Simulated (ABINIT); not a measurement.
MgRe₃: positron calculation (part 1 of 2)

System: MgRe₃ (Fm-3m, 4 atoms in the cell).
Method: Kohn-Sham DFT of a periodic cell, PBEsol, JTH PAW PBE v2.0, no spin polarisation (ABINIT 10.8.3).

The structure derives from a Materials Project entry.

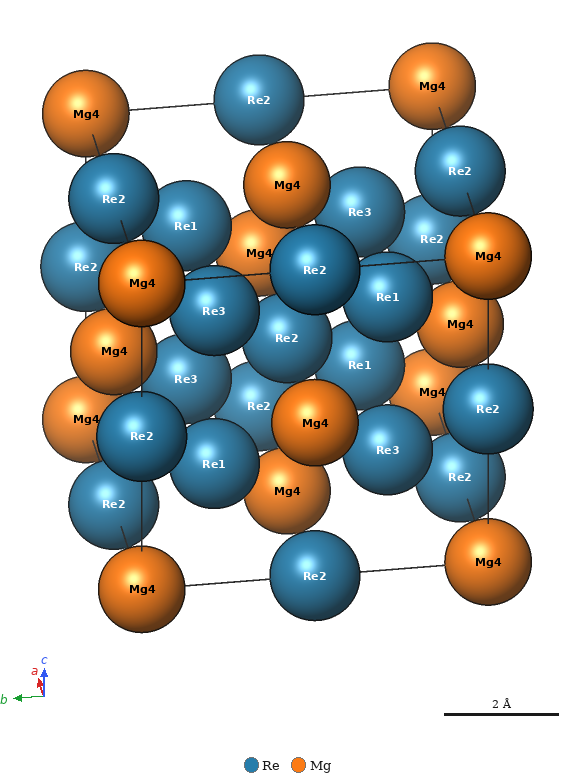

Figure 1. The input geometry (spheres-only view of the cell 4 times as large as that of the calculation, set on its symmetry axes, seen at an oblique angle; atoms are numbered from 1 in the order of the input). An atom can appear more than once, as a periodic image.

**Input**
```
ndtset 2

pp_dirpath "./"
pseudos "Re.GGA_PBE-JTH.xml, Mg.GGA_PBE-JTH.xml"

acell 4.3646314703 4.3646314703 4.3646314703 Angstrom
rprim
     0.0000000000     0.7071067812     0.7071067812
     0.7071067812     0.0000000000     0.7071067812
     0.7071067812     0.7071067812     0.0000000000
ntypat 2
znucl 75 12
natom 4
typat 1 1 1 2
chkprim 0
chksymtnons 0
tolsym 1.0e-6
xred
            3/4            3/4            3/4
            1/2            1/2            1/2
            1/4            1/4            1/4
            0.0            0.0            0.0

ecut 22.0
pawecutdg 44.0
ecutsm 0.5

ixc -116133

nstep 80

iomode 3
prteig 0
prtebands 0
prtwf 0

kptopt1 1
ngkpt1 3 3 3
nshiftk1 1
shiftk1 0.0 0.0 0.0
nband1 33
occopt1 6
tsmear1 0.00073499
tolvrs1 1.0e-10
prtden1 1

positron2 1
ixcpositron2 1
getden2 1
kptopt2 0
nkpt2 1
kpt2 0.0 0.0 0.0
nband2 1
occopt2 2
occ2 1.0
posocc2 1.0
toldfe2 1.0e-7
nline2 10
nnsclo2 2
optforces2 0
optstress2 0
prtden2 0
```

Run on 1 thread of Arm Neoverse V2, 112 GiB of memory available, shared host.

Run as:
```bash
abinit run.abi > log 2>&1
```

**The program's output**
```
.Version 10.8.3 of ABINIT
 DATASET    1 : space group Fm -3 m (#225); Bravais cF (face-center cubic)
================================================================================
 Values of the parameters that define the memory need for DATASET  1.
     intxc =       0    ionmov =       0      iscf =      17    lmnmax =      18
     lnmax =       6     mgfft =      36  mpssoang =       3    mqgrid =    3001
     natom =       4  nloc_mem =       2    nspden =       1   nspinor =       1
    nsppol =       1      nsym =      48    n1xccc =       1    ntypat =       2
    occopt =       6   xclevel =       2
       mpw =        1980          nfft =       46656          nkpt =           4
 PAW method is used; the additional fine FFT grid is defined by:
   mgfftf=        50    nfftf =    125000
================================================================================
================================================================================

 DATASET    2 : space group Fm -3 m (#225); Bravais cF (face-center cubic)
================================================================================
 Values of the parameters that define the memory need for DATASET  2.
     intxc =       0    ionmov =       0      iscf =      17    lmnmax =      18
     lnmax =       6     mgfft =      36  mpssoang =       3    mqgrid =    3001
     natom =       4  nloc_mem =       2    nspden =       1   nspinor =       1
    nsppol =       1      nsym =      48    n1xccc =       1    ntypat =       2
    occopt =       2   xclevel =       2
       mpw =         959          nfft =       46656          nkpt =           1
 PAW method is used; the additional fine FFT grid is defined by:
   mgfftf=        50    nfftf =    125000
================================================================================
================================================================================

--------------------------------------------------------------------------------
------------- Echo of variables that govern the present computation ------------
--------------------------------------------------------------------------------
 -outvars: echo values of preprocessed input variables --------
            acell      8.2479581194E+00  8.2479581194E+00  8.2479581194E+00 Bohr
              amu      1.86207000E+02  2.43050000E+01
          chkprim           0
      chksymtnons           0
             ecut      2.20000000E+01 Hartree
           ecutsm      5.00000000E-01 Hartree
           getden1          0
           getden2          1
              ixc     -116133
           jdtset        1    2
           kptopt1          1
           kptopt2          0
         kptrlatt        3    0    0      0    3    0      0    0    3
          kptrlen1     2.47438744E+01
          kptrlen2     3.00000000E+01
            natom           4
            nband1         33
            nband2          1
           ndtset           2
            ngfft          36      36      36
          ngfftdg          50      50      50
             nkpt1          4
             nkpt2          1
            nline1          4
            nline2         10
           nnsclo1          0
           nnsclo2          2
            nstep          80
             nsym          48
           ntypat           2
           occopt1          6
           occopt2          2
        optforces1          2
        optforces2          0
        optstress1          1
        optstress2          0
        pawecutdg      4.40000000E+01 Hartree
         positron1          0
         positron2          1
           prtden1          1
           prtden2          0
        prtebands           0
           prteig           0
            prtwf           0
            rprim      0.0000000000E+00  7.0710678120E-01  7.0710678120E-01
                       7.0710678120E-01  0.0000000000E+00  7.0710678120E-01
                       7.0710678120E-01  7.0710678120E-01  0.0000000000E+00
           shiftk1     0.00000000E+00  0.00000000E+00  0.00000000E+00
           shiftk2     5.00000000E-01  5.00000000E-01  5.00000000E-01
          spgroup         225
           toldfe1     0.00000000E+00 Hartree
           toldfe2     1.00000000E-07 Hartree
           tolsym      1.00000000E-06
           tolvrs1     1.00000000E-10
           tolvrs2     0.00000000E+00
           tsmear1     7.34990000E-04 Hartree
           tsmear2     1.00000000E-02 Hartree
            typat      1  1  1  2
           useylm           1
           xangst      4.6293907651E+00  4.6293907651E+00  4.6293907651E+00
                       3.0862605101E+00  3.0862605101E+00  3.0862605101E+00
                       1.5431302550E+00  1.5431302550E+00  1.5431302550E+00
                       0.0000000000E+00  0.0000000000E+00  0.0000000000E+00
            xcart      8.7482806759E+00  8.7482806759E+00  8.7482806759E+00
                       5.8321871173E+00  5.8321871173E+00  5.8321871173E+00
                       2.9160935586E+00  2.9160935586E+00  2.9160935586E+00
                       0.0000000000E+00  0.0000000000E+00  0.0000000000E+00
             xred      7.5000000000E-01  7.5000000000E-01  7.5000000000E-01
                       5.0000000000E-01  5.0000000000E-01  5.0000000000E-01
                       2.5000000000E-01  2.5000000000E-01  2.5000000000E-01
                       0.0000000000E+00  0.0000000000E+00  0.0000000000E+00
            znucl       75.00000   12.00000

================================================================================

 chkinp: Checking input parameters for consistency, jdtset=   1.

 chkinp: Checking input parameters for consistency, jdtset=   2.

================================================================================
== DATASET  1 ==================================================================

--- !DatasetInfo
iteration_state: {dtset: 1, }
dimensions: {natom: 4, nkpt: 4, mband: 33, nsppol: 1, nspinor: 1, nspden: 1, mpw: 1980, }
cutoff_energies: {ecut:  22.0, pawecutdg:  44.0, }
electrons: {nelect:   5.50000000E+01, charge:   0.00000000E+00, occopt:   6.00000000E+00, tsmear:   7.34990000E-04, }
meta: {optdriver: 0, ionmov: 0, optcell: 0, iscf: 17, paral_kgb: 0, }
...

 Real(R)+Recip(G) space primitive vectors, cartesian coordinates (Bohr,Bohr^-1):
 R(1)=  0.0000000  5.8321871  5.8321871  G(1)= -0.0857311  0.0857311  0.0857311
 R(2)=  5.8321871  0.0000000  5.8321871  G(2)=  0.0857311 -0.0857311  0.0857311
 R(3)=  5.8321871  5.8321871  0.0000000  G(3)=  0.0857311  0.0857311 -0.0857311
 Unit cell volume ucvol=  3.9675677E+02 bohr^3
 Angles (23,13,12)=  6.00000000E+01  6.00000000E+01  6.00000000E+01 degrees

 Coarse grid specifications (used for wave-functions):

 getcut: wavevector=  0.0000  0.0000  0.0000  ngfft=  36  36  36
         ecut(hartree)=     22.000   => boxcut(ratio)=   2.06719

 Fine grid specifications (used for densities):

 getcut: wavevector=  0.0000  0.0000  0.0000  ngfft=  50  50  50
         ecut(hartree)=     44.000   => boxcut(ratio)=   2.03098

--- Pseudopotential description ------------------------------------------------
- pspini: atom type   1  psp file is ./Re.GGA_PBE-JTH.xml
 Pseudopotential format is: paw10
 basis_size (lnmax)=  6 (lmn_size= 18), orbitals=   0   0   1   1   2   2
 Spheres core radius: rc_sph= 2.21457510
 Shapefunction is BESSEL type: shapef(r,l)=aa(1,l)*jl(q(1,l)*r)+aa(2,l)*jl(q(2,l)*r)
 Radius for shape functions =  2.01218764
 Compensation charge density is not taken into account in XC energy/potential

- pspini: atom type   2  psp file is ./Mg.GGA_PBE-JTH.xml
 Pseudopotential format is: paw10
 basis_size (lnmax)=  4 (lmn_size=  8), orbitals=   0   0   1   1
 Spheres core radius: rc_sph= 1.90157919
 Shapefunction is SIN type: shapef(r)=[sin(pi*r/rshp)/(pi*r/rshp)]**2
 Radius for shape functions =  1.70710089
 Compensation charge density is not taken into account in XC energy/potential

   8.60146759E+03                                ecore*ucvol(ha*bohr**3)
--------------------------------------------------------------------------------

================================================================================

--- !BeginCycle
iteration_state: {dtset: 1, }
solver: {iscf: 17, nstep: 80, nline: 4, wfoptalg: 10, }
tolerances: {tolvrs: 1.00E-10, }
...

     iter   Etot(hartree)      deltaE(h)  residm     nres2
 ETOT  1  -298.75632043467    -2.988E+02 4.547E+00 3.264E+01
 ETOT  2  -304.29661380190    -5.540E+00 2.057E-02 1.516E+01
 ETOT  3  -304.29037607485     6.238E-03 3.772E-03 5.588E+00
 ETOT  4  -304.29340376469    -3.028E-03 4.509E-03 6.733E+00
 ETOT  5  -304.28487035040     8.533E-03 3.888E-04 6.254E-01
 ETOT  6  -304.28474417946     1.262E-04 8.341E-04 4.147E-01
 ETOT  7  -304.28456374022     1.804E-04 5.107E-05 5.062E-02
 ETOT  8  -304.28456933918    -5.599E-06 1.040E-04 7.230E-02
 ETOT  9  -304.28455381756     1.552E-05 7.454E-06 7.112E-03
 ETOT 10  -304.28455272941     1.088E-06 1.600E-05 2.102E-03
 ETOT 11  -304.28455230876     4.206E-07 1.189E-06 2.115E-04
 ETOT 12  -304.28455226319     4.556E-08 2.614E-06 2.573E-07
 ETOT 13  -304.28455226353    -3.355E-10 1.950E-07 1.419E-06
 ETOT 14  -304.28455226346     6.389E-11 4.320E-07 1.086E-06
 ETOT 15  -304.28455226322     2.472E-10 3.222E-08 2.398E-10
 ETOT 16  -304.28455226322    -8.640E-12 7.161E-08 2.483E-11

 At SCF step   16       nres2   =  2.48E-11 < tolvrs=  1.00E-10 =>converged.

 Cartesian components of stress tensor (hartree/bohr^3)
  sigma(1 1)= -5.16804739E-05  sigma(3 2)=  0.00000000E+00
  sigma(2 2)= -5.16804739E-05  sigma(3 1)=  0.00000000E+00
  sigma(3 3)= -5.16804739E-05  sigma(2 1)=  0.00000000E+00

--- !ResultsGS
iteration_state: {dtset: 1, }
comment   : Summary of ground state results
lattice_vectors:
- [  0.0000000,   5.8321871,   5.8321871, ]
- [  5.8321871,   0.0000000,   5.8321871, ]
- [  5.8321871,   5.8321871,   0.0000000, ]
lattice_lengths: [   8.24796,    8.24796,    8.24796, ]
lattice_angles: [ 60.000,  60.000,  60.000, ] # degrees, (23, 13, 12)
lattice_volume:   3.9675677E+02
convergence: {deltae: -8.640E-12, res2:  2.483E-11, residm:  7.161E-08, diffor: null, }
etotal    :  -3.04284552E+02
entropy   :   0.00000000E+00
fermie    :   3.30807307E-01
cartesian_stress_tensor: # hartree/bohr^3
- [ -5.16804739E-05,   0.00000000E+00,   0.00000000E+00, ]
- [  0.00000000E+00,  -5.16804739E-05,   0.00000000E+00, ]
- [  0.00000000E+00,   0.00000000E+00,  -5.16804739E-05, ]
pressure_GPa:   1.5205E+00
xred      :
- [  7.5000E-01,   7.5000E-01,   7.5000E-01, Re]
- [  5.0000E-01,   5.0000E-01,   5.0000E-01, Re]
- [  2.5000E-01,   2.5000E-01,   2.5000E-01, Re]
- [  0.0000E+00,   0.0000E+00,   0.0000E+00, Mg]
cartesian_forces: # hartree/bohr
- [ -1.08207901E-30,  -2.52485102E-30,  -4.68900903E-30, ]
- [ -1.08207901E-30,   3.60693002E-31,   1.08207901E-30, ]
- [  3.24623702E-30,   1.80346501E-30,   2.52485102E-30, ]
- [ -1.08207901E-30,   3.60693002E-31,   1.08207901E-30, ]
force_length_stats: {min:   1.57222435E-30, max:   5.43438803E-30, mean:   3.26735710E-30, }
...

 Integrated electronic density in atomic spheres:
 ------------------------------------------------
 Atom  Sphere_radius  Integrated_density
    1        2.21458         12.06197433
    2        2.21458         12.01723937
    3        2.21458         12.06197433
    4        1.90158          8.36332182

================================================================================

 ----iterations are completed or convergence reached----

 Mean square residual over all n,k,spin=   54.291E-11; max=  71.606E-09
 reduced coordinates (array xred) for    4 atoms
       0.750000000000      0.750000000000      0.750000000000
       0.500000000000      0.500000000000      0.500000000000
       0.250000000000      0.250000000000      0.250000000000
       0.000000000000      0.000000000000      0.000000000000
 rms dE/dt=  2.3299E-29; max dE/dt=  5.0487E-29; dE/dt below (all hartree)
    1       0.000000000000      0.000000000000      0.000000000000
    2       0.000000000000      0.000000000000      0.000000000000
    3      -0.000000000000     -0.000000000000     -0.000000000000
    4       0.000000000000      0.000000000000      0.000000000000

 cartesian coordinates (angstrom) at end:
    1      4.62939076513208     4.62939076513209     4.62939076513208
    2      3.08626051008806     3.08626051008806     3.08626051008806
    3      1.54313025504403     1.54313025504403     1.54313025504403
    4      0.00000000000000     0.00000000000000     0.00000000000000
```

Cost: the ABINIT run behind this (4 atoms in its input) took 16 s on one thread of Arm Neoverse V2. The machine was shared with other jobs.
